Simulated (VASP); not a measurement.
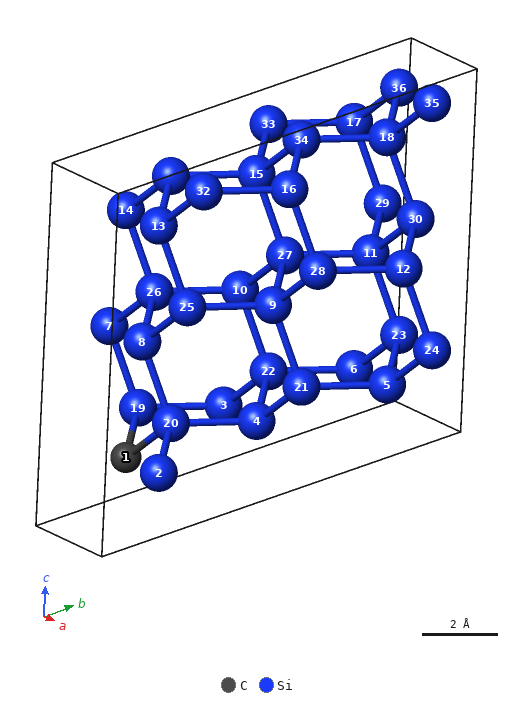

*The structure as given in the input (ball-and-stick view of the reduced cell, seen slightly off an axis; atoms are numbered from 1 in the order of the input).*

Near neighbours in the crystal (not all of them lie inside the picture): C has 4 Si at 2.36 Å; Si has 4 Si at 2.36 Å; Si has 1 C at 2.36 Å and 3 Si at 2.36 Å.

Single-point calculation of Si35C (part 1 of 2)

System: Si35C (defect cell, 36 atoms in the cell).
Method: Kohn-Sham DFT of a periodic cell, PBE, VASP PAW PBE potentials, recommended, no spin polarisation (VASP 6.6.1).

The structure derives from a Materials Project entry. It belongs to a series of runs on one base structure; here: grid = ENCUT=350 dk=0.35 cell=3x3x2 ISMEAR=0 SIGMA=0.05 LREAL=Auto EDIFF=1e-06.

### INCAR
```
ALGO = Fast ; EDIFF = 1E-6
ENCUT = 350 ; GGA = PE
ISIF = 2 ; ISMEAR = 0
KPAR = 2 ; LASPH = T
LCHARG = F ; LREAL = Auto
LWAVE = F ; NBANDS = 84
NCORE = 1 ; NELM = 120
PREC = Accurate ; SIGMA = 0.05
```

### KPOINTS
```
k-points
0
Gamma
  2 2 3
```

### POSCAR
```
Si35C
1.0
    0.0000000000      8.1655535595      8.1655535595
    8.1655535595      0.0000000000      8.1655535595
    5.4437023730      5.4437023730      0.0000000000
C Si
1 35
Direct
    0.1666666667      0.1666666667      0.2500000000
    0.1666666667      0.1666666667      0.7500000000
    0.1666666667      0.5000000000      0.2500000000
    0.1666666667      0.5000000000      0.7500000000
    0.1666666667      0.8333333333      0.2500000000
    0.1666666667      0.8333333333      0.7500000000
    0.5000000000      0.1666666667      0.2500000000
    0.5000000000      0.1666666667      0.7500000000
    0.5000000000      0.5000000000      0.2500000000
    0.5000000000      0.5000000000      0.7500000000
    0.5000000000      0.8333333333      0.2500000000
    0.5000000000      0.8333333333      0.7500000000
    0.8333333333      0.1666666667      0.2500000000
    0.8333333333      0.1666666667      0.7500000000
    0.8333333333      0.5000000000      0.2500000000
    0.8333333333      0.5000000000      0.7500000000
    0.8333333333      0.8333333333      0.2500000000
    0.8333333333      0.8333333333      0.7500000000
    0.2500000000      0.2500000000      0.3750000000
    0.2500000000      0.2500000000      0.8750000000
    0.2500000000      0.5833333333      0.3750000000
    0.2500000000      0.5833333333      0.8750000000
    0.2500000000      0.9166666667      0.3750000000
    0.2500000000      0.9166666667      0.8750000000
    0.5833333333      0.2500000000      0.3750000000
    0.5833333333      0.2500000000      0.8750000000
    0.5833333333      0.5833333333      0.3750000000
    0.5833333333      0.5833333333      0.8750000000
    0.5833333333      0.9166666667      0.3750000000
    0.5833333333      0.9166666667      0.8750000000
    0.9166666667      0.2500000000      0.3750000000
    0.9166666667      0.2500000000      0.8750000000
    0.9166666667      0.5833333333      0.3750000000
    0.9166666667      0.5833333333      0.8750000000
    0.9166666667      0.9166666667      0.3750000000
    0.9166666667      0.9166666667      0.8750000000
```

Run on 4 threads of Intel Xeon (Sapphire Rapids), 256 GiB of memory available, shared host.

Run as:
```bash
cat potpaw_PBE.64/C/POTCAR potpaw_PBE.64/Si/POTCAR > POTCAR
mpirun -np 4 vasp_std > vasp.out
```

### OSZICAR
```
N       E                     dE             d eps       ncg     rms          rms(c)
DAV:   1     0.330670830530E+03    0.33067E+03   -0.44240E+04  1008   0.103E+03
DAV:   2    -0.162136390118E+03   -0.49281E+03   -0.47392E+03  1240   0.176E+02
DAV:   3    -0.197568337842E+03   -0.35432E+02   -0.34323E+02  1192   0.437E+01
DAV:   4    -0.198752261107E+03   -0.11839E+01   -0.11773E+01  1240   0.914E+00
DAV:   5    -0.198791998078E+03   -0.39737E-01   -0.39662E-01  1200   0.157E+00    0.205E+01
RMM:   6    -0.196255483817E+03    0.25365E+01   -0.53254E+00  1100   0.383E+00    0.125E+01
RMM:   7    -0.195234688929E+03    0.10208E+01   -0.21781E+00  1067   0.344E+00    0.317E+00
RMM:   8    -0.195263633713E+03   -0.28945E-01   -0.58384E-01  1136   0.185E+00    0.673E-01
RMM:   9    -0.195272948585E+03   -0.93149E-02   -0.16654E-01  1184   0.928E-01    0.397E-01
RMM:  10    -0.195273533486E+03   -0.58490E-03   -0.31911E-02  1163   0.446E-01    0.228E-01
RMM:  11    -0.195276171654E+03   -0.26382E-02   -0.12628E-02  1232   0.253E-01    0.207E-01
RMM:  12    -0.195274660306E+03    0.15113E-02   -0.12227E-02  1257   0.187E-01    0.684E-02
RMM:  13    -0.195274880247E+03   -0.21994E-03   -0.18826E-03  1356   0.996E-02    0.739E-02
RMM:  14    -0.195274739054E+03    0.14119E-03   -0.20929E-04  1234   0.373E-02    0.385E-02
RMM:  15    -0.195274721840E+03    0.17214E-04   -0.65088E-04  1275   0.367E-02    0.197E-02
RMM:  16    -0.195274708516E+03    0.13324E-04   -0.53885E-05  1098   0.169E-02    0.512E-03
RMM:  17    -0.195274708134E+03    0.38210E-06   -0.16939E-05  1036   0.908E-03    0.426E-03
RMM:  18    -0.195274707798E+03    0.33615E-06   -0.11774E-06   718   0.316E-03
   1 F= -.19527471E+03 E0= -.19527471E+03  d E =-.182076E-10
```

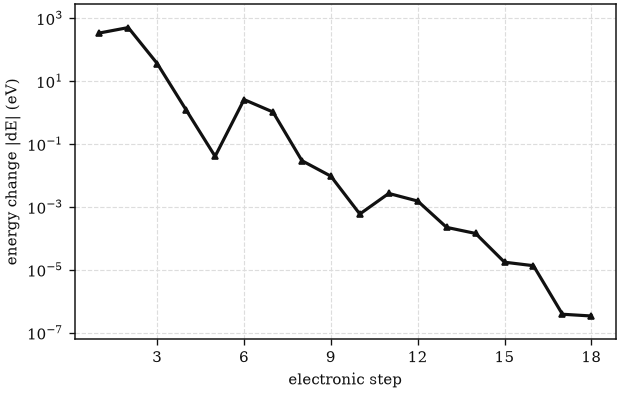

*Convergence of the self-consistent field: energy change |dE| against the electronic step.*

It takes 18 electronic steps. The density is held fixed in the first few steps, and dE rises again when its update begins.

### Parts of OUTCAR
```
EDIFF = 1E-6
   ENCUT = 350
   GGA = PE
   ISIF = 2
   ISMEAR = 0
   LASPH = T
   LREAL = Auto
   NELM = 120
   PREC = Accurate

 Found      6 irreducible k-points:

 Following reciprocal coordinates:
            Coordinates               Weight
  0.000000  0.000000  0.000000      1.000000
  0.500000  0.000000  0.000000      2.000000
  0.500000  0.500000  0.000000      1.000000
  0.000000  0.000000  0.333333      2.000000
  0.500000  0.000000  0.333333      4.000000
  0.500000  0.500000  0.333333      2.000000
   k-points           NKPTS =      6   k-points in BZ     NKDIM =      6   number of bands    NBANDS=     84
   number of dos      NEDOS =    301   number of ions     NIONS =     36
   total plane-waves  NPLWV = 235200
   dimension x,y,z NGX =    70 NGY =   70 NGZ =   48
   dimension x,y,z NGXF=   140 NGYF=  140 NGZF=   96
   ions per type =               1  35
   NGX,Y,Z   is equivalent  to a cutoff of  10.08, 10.08, 10.37 a.u.
   NGXF,Y,Z  is equivalent  to a cutoff of  20.15, 20.15, 20.73 a.u.
 SYSTEM =  unknown system
   PREC   = accura    normal or accurate (medium, high low for compatibility)
   ISTART =      0    job   : 0-new  1-cont  2-samecut
   ICHARG =      2    charge: 1-file 2-atom 10-const
   ISPIN  =      1    spin polarized calculation?
   LNONCOLLINEAR =      F non collinear calculations
   LSORBIT =      F    spin-orbit coupling
   LASPH  =      T    aspherical Exc in radial PAW
   ENCUT  =  350.0 eV  25.72 Ry    5.07 a.u.  17.62 17.62 11.74*2*pi/ulx,y,z
   NELM   =    120;   NELMIN=  2; NELMDL= -5     # of ELM steps
   EDIFF  = 0.1E-05   stopping-criterion for ELM
   LREAL  =      T    real-space projection
   EDIFFG = 0.1E-04   stopping-criterion for IOM
   NSW    =      0    number of steps for IOM
   IBRION =     -1    ionic relax: 0-MD 1-quasi-New 2-CG
   NFREE  =      0    steps in history (QN), initial steepest desc. (CG)
   ISIF   =      2    stress and relaxation
   ISYM   =      2    0-nonsym 1-usesym 2-fastsym
   POTIM  = 0.5000    time-step for ionic-motion
   TEBEG  =    0.0;   TEEND  =   0.0 temperature during run
   PSTRESS=    0.0 pullay stress
   NELECT =     144.0000    total number of electrons
   NUPDOWN=      -1.0000    fix difference up-down
   EMIN   =  10.00;   EMAX   =-10.00  energy-range for DOS
   EFERMI =   0.00;   METHOD = LEGACY
   ISMEAR =     0;   SIGMA  =   0.05  broadening in eV -4-tet -1-fermi 0-gaus
   EFERMI_NEDOS =   21; number of points for ismear=-14 and -15
   IALGO  =     68    algorithm
   IMIX   =      4    mixing-type and parameters
     AMIX     =   0.40;   BMIX     =  1.00
     AMIX_MAG =   1.60;   BMIX_MAG =  1.00
  volume/ion in A,a.u.               =      20.16       136.08
  Fermi-wavevector in a.u.,A,eV,Ry     =   0.954766  1.804247 12.402783  0.911579
  Thomas-Fermi vector in A             =   2.083543
   LORBIT       =      0    0 simple, 1 ext, 2 COOP (PROOUT), +10 PAW based schemes
   GGA     = PE    functional components
   LHFCALC =     F    Hartree Fock is set to
   AEXX    =    0.0000 exact exchange contribution
   IVDW    =     0    specifies the selected vdW correction
   LEPSILON=     F    determine dielectric tensor
   LRPA    =     F    only Hartree local field effects (RPA)
 non-spin polarized calculation
 RMM-DIIS sequential band-by-band and
 Gauss-broadening in eV      SIGMA  =   0.05
  energy-cutoff  :      350.00
  volume of cell :      725.93
 maximum number of plane-waves:     10855
   NGX = 35   NGY = 35   NGZ = 23

 number of electron     143.9999994 magnetization

 Free energy of the ion-electron system (eV)
  ---------------------------------------------------
  ext. energy  EPLUGINS =         0.00000000
  ---------------------------------------------------
  free energy    TOTEN  =      -195.27470780 eV

  energy without entropy =     -195.27470780  energy(sigma->0) =     -195.27470780

 E-fermi :   5.7909     XC(G=0):  -9.3368     alpha+bet :-11.7019

 val. band max:        5.5669040701   @ k =   0.0000   0.0000   0.0000
 cond. band min:       6.0110088594   @ k =   0.0000   0.0000   0.0000
 fundamental gap:      0.4441047893
 Fermi energy:         5.7909101597

 k-point     1 :       0.0000    0.0000    0.0000
  band No.  band energies     occupation
      1      -6.3036      2.00000
      2      -4.9678      2.00000
      3      -4.9605      2.00000
      4      -4.9492      2.00000
      5      -4.9280      2.00000
      6      -4.4683      2.00000
      7      -4.4037      2.00000
      8      -4.2617      2.00000
      9      -4.2183      2.00000
     10      -4.0245      2.00000
     11      -3.4665      2.00000
     12      -3.2830      2.00000
     13      -3.2538      2.00000
     14      -3.2439      2.00000
     15      -3.1277      2.00000
     16      -3.0814      2.00000
     17      -3.0535      2.00000
     18      -3.0388      2.00000
     19      -1.5722      2.00000
     20      -1.2804      2.00000
     21      -1.2294      2.00000
     22      -1.1484      2.00000
     23      -1.1468      2.00000
     24      -1.0288      2.00000
     25      -0.9629      2.00000
     26      -0.9163      2.00000
     27      -0.8873      2.00000
     28      -0.4339      2.00000
     29      -0.3363      2.00000
     30       0.1653      2.00000
     31       0.2896      2.00000
     32       0.3092      2.00000
     33       0.3719      2.00000
     34       0.5199      2.00000
     35       0.6480      2.00000
     36       1.2557      2.00000
     37       1.2629      2.00000
     38       1.6398      2.00000
     39       1.6639      2.00000
     40       1.9957      2.00000
     41       2.0020      2.00000
     42       2.0529      2.00000
     43       2.0652      2.00000
     44       2.5551      2.00000
     45       2.6103      2.00000
     46       2.8747      2.00000
     47       2.9083      2.00000
     48       3.0440      2.00000
     49       3.0523      2.00000
     50       3.0855      2.00000
     51       3.1400      2.00000
     52       3.1857      2.00000
     53       3.1861      2.00000
     54       3.2407      2.00000
     55       3.2578      2.00000
     56       3.4930      2.00000
     57       3.5459      2.00000
     58       4.2955      2.00000
     59       4.3162      2.00000
     60       4.3999      2.00000
     61       4.4018      2.00000
     62       4.5805      2.00000
     63       4.5813      2.00000
     64       4.5883      2.00000
     65       4.5883      2.00000
     66       4.5992      2.00000
     67       4.6014      2.00000
     68       4.6055      2.00000
     69       4.6132      2.00000
     70       5.5610      2.00000
     71       5.5649      2.00000
     72       5.5669      2.00000
     73       6.0110      0.00000
     74       6.3881      0.00000
     75       6.4769      0.00000
     76       6.6543      0.00000
     77       6.6684      0.00000
     78       6.7997      0.00000
     79       6.8795      0.00000
     80       7.1719      0.00000
     81       7.2241      0.00000
     82       7.2816      0.00000
     83       7.3154      0.00000
     84       7.3354      0.00000

 k-point     2 :       0.5000    0.0000    0.0000
  band No.  band energies     occupation
      1      -5.9671      2.00000
      2      -5.9279      2.00000
      3      -5.0328      2.00000
      4      -5.0184      2.00000
      5      -4.2925      2.00000
      6      -4.2201      2.00000
      7      -4.1035      2.00000
      8      -4.0306      2.00000
      9      -4.0157      2.00000
     10      -3.9058      2.00000
     11      -3.8600      2.00000
     12      -3.8484      2.00000
     13      -3.8119      2.00000
     14      -3.3340      2.00000
     15      -3.2415      2.00000
     16      -2.4237      2.00000
     17      -2.1756      2.00000
     18      -2.1569      2.00000
     19      -2.0916      2.00000
     20      -2.0624      2.00000
     21      -2.0147      2.00000
     22      -1.3590      2.00000
     23      -1.1613      2.00000
     24      -0.9941      2.00000
     25      -0.9817      2.00000
     26      -0.9654      2.00000
     27      -0.8790      2.00000
     28      -0.8784      2.00000
     29      -0.4328      2.00000
     30      -0.3429      2.00000
     31      -0.0938      2.00000
     32       0.0092      2.00000
     33       1.0860      2.00000
     34       1.2183      2.00000
     35       1.9757      2.00000
     36       1.9837      2.00000
     37       1.9916      2.00000
     38       1.9933      2.00000
     39       2.0244      2.00000
     40       2.0627      2.00000
     41       2.1140      2.00000
     42       2.1245      2.00000
     43       2.5449      2.00000
     44       2.6010      2.00000
     45       2.7591      2.00000
     46       2.7802      2.00000
     47       2.8029      2.00000
     48       2.8438      2.00000
     49       2.8626      2.00000
     50       2.9090      2.00000
     51       3.0483      2.00000
     52       3.1121      2.00000
     53       3.1590      2.00000
     54       3.2537      2.00000
     55       3.3313      2.00000
     56       3.3717      2.00000
     57       3.6066      2.00000
     58       3.6469      2.00000
     59       3.8229      2.00000
     60       3.8314      2.00000
     61       3.8534      2.00000
     62       3.8631      2.00000
     63       3.8672      2.00000
     64       3.8937      2.00000
     65       4.2962      2.00000
     66       4.3174      2.00000
     67       4.4000      2.00000
     68       4.4025      2.00000
     69       5.1058      2.00000
     70       5.1084      2.00000
     71       5.1577      2.00000
     72       5.1592      2.00000
     73       6.1893      0.00000
     74       6.3814      0.00000
     75       6.6445      0.00000
     76       6.6791      0.00000
     77       6.9079      0.00000
     78       7.3250      0.00000
     79       7.5578      0.00000
     80       7.6020      0.00000
     81       7.6358      0.00000
     82       7.6451      0.00000
     83       7.7347      0.00000
     84       7.9139      0.00000

 k-point     3 :       0.5000    0.5000    0.0000
  band No.  band energies     occupation
      1      -5.8440      2.00000
      2      -5.8102      2.00000
      3      -5.3713      2.00000
      4      -5.3642      2.00000
      5      -4.2842      2.00000
      6      -4.2191      2.00000
      7      -4.0486      2.00000
      8      -3.9279      2.00000
      9      -3.8601      2.00000
     10      -3.8291      2.00000
     11      -3.8272      2.00000
     12      -3.4071      2.00000
     13      -3.2828      2.00000
     14      -3.2508      2.00000
     15      -3.2426      2.00000
     16      -3.0868      2.00000
     17      -3.0579      2.00000
     18      -2.3008      2.00000
     19      -2.1622      2.00000
     20      -1.5036      2.00000
     21      -1.2750      2.00000
     22      -1.2270      2.00000
     23      -1.1143      2.00000
     24      -0.9975      2.00000
     25      -0.9822      2.00000
     26      -0.9665      2.00000
     27      -0.9613      2.00000
     28      -0.9294      2.00000
     29      -0.8740      2.00000
     30      -0.8328      2.00000
     31      -0.4179      2.00000
     32      -0.3272      2.00000
     33       1.6268      2.00000
     34       1.6517      2.00000
     35       1.7751      2.00000
     36       1.9154      2.00000
     37       1.9988      2.00000
     38       2.0006      2.00000
     39       2.0531      2.00000
     40       2.0592      2.00000
     41       2.5473      2.00000
     42       2.6011      2.00000
     43       2.7699      2.00000
     44       2.7729      2.00000
     45       2.7809      2.00000
     46       2.8366      2.00000
     47       2.8527      2.00000
     48       2.8564      2.00000
     49       2.8996      2.00000
     50       2.9379      2.00000
     51       3.0447      2.00000
     52       3.0523      2.00000
     53       3.0962      2.00000
     54       3.1201      2.00000
     55       3.2407      2.00000
     56       3.2516      2.00000
     57       3.4378      2.00000
     58       3.6187      2.00000
     59       3.8095      2.00000
     60       3.8242      2.00000
     61       3.8393      2.00000
     62       3.8903      2.00000
     63       4.2955      2.00000
     64       4.3147      2.00000
     65       4.3937      2.00000
     66       4.3949      2.00000
     67       4.4003      2.00000
     68       4.4026      2.00000
     69       4.4367      2.00000
     70       4.4440      2.00000
     71       5.0067      2.00000
     72       5.0291      2.00000
     73       6.1755      0.00000
     74       6.3740      0.00000
     75       6.5780      0.00000
     76       6.6544      0.00000
     77       6.6693      0.00000
     78       6.8019      0.00000
     79       6.9697      0.00000
     80       7.2860      0.00000
     81       7.3114      0.00000
     82       7.6011      0.00000
     83       7.6306      0.00000
     84       7.6673      0.00000
```

Hardware: the PBE single point behind this (36 atoms in its input) took 4 MPI ranks of Intel Xeon Platinum 8488C (Sapphire Rapids). The machine was shared with other jobs.
